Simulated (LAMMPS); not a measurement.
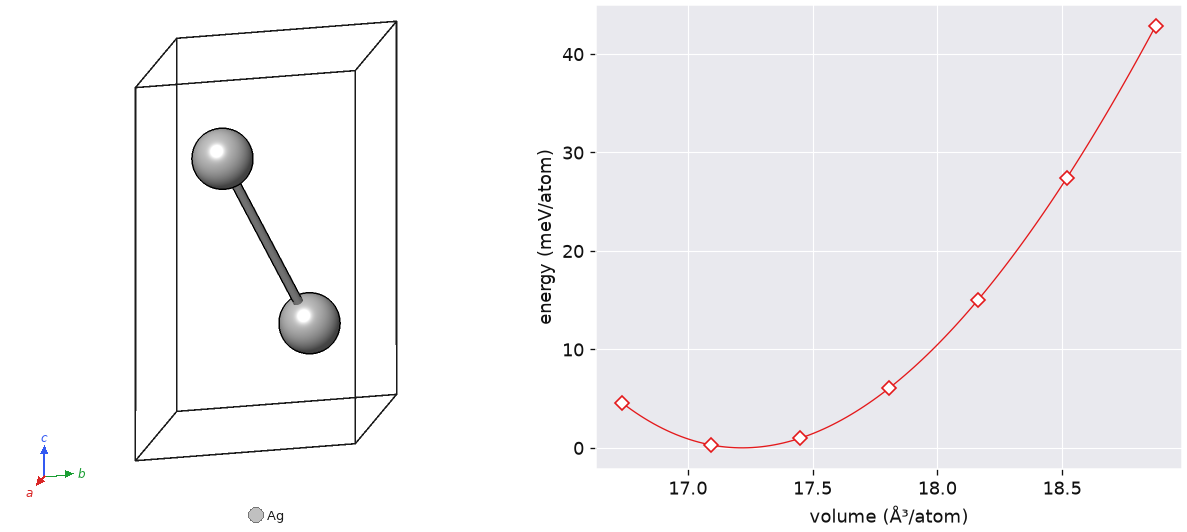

The picture above shows the energy against volume for Ag, space group P6_3/mmc (No. 194). The conventional cell is drawn beside the plot.

Structure:
```xyz
2
Lattice="2.9300 0.0000 0.0000 -1.4650 2.5375 0.0000 0.0000 0.0000 4.7900" Properties=species:S:1:pos:R:3 pbc="T T T"
Ag    1.4650    0.8458    3.5925
Ag    0.0000    1.6916    1.1975
```

Computed with LAMMPS 22 Jul 2025 update 4: interatomic potential or force field; energies at scaled volumes of the given cell, shape and fractions fixed unless a setting frees them, counted from the fit's minimum, third-order Birch-Murnaghan fit.

method EAM; potentials Zhou04_create_eam.

From this curve and the settings, what does the calculation give for the pressure at the same points?

The pressure falls from 3.10 GPa at volume 16.74 Å³/atom to −7.57 GPa at 18.87 Å³/atom, and changes sign near 17.22 Å³/atom.

| volume (Å³/atom) | pressure (GPa) |
| --- | --- |
| 16.74 | 3.10 |
| 17.09 | 0.77 |
| 17.45 | −1.33 |
| 17.81 | −3.19 |
| 18.16 | −4.84 |
| 18.52 | −6.29 |
| 18.87 | −7.57 |

Keep in mind: shape and atomic fractions are frozen while scaling, which makes layered, chain and framework solids too stiff.

The LAMMPS run behind this needed 0.09 s (wall time) on one thread of Arm Neoverse V2. The host was shared, so the time is rough.
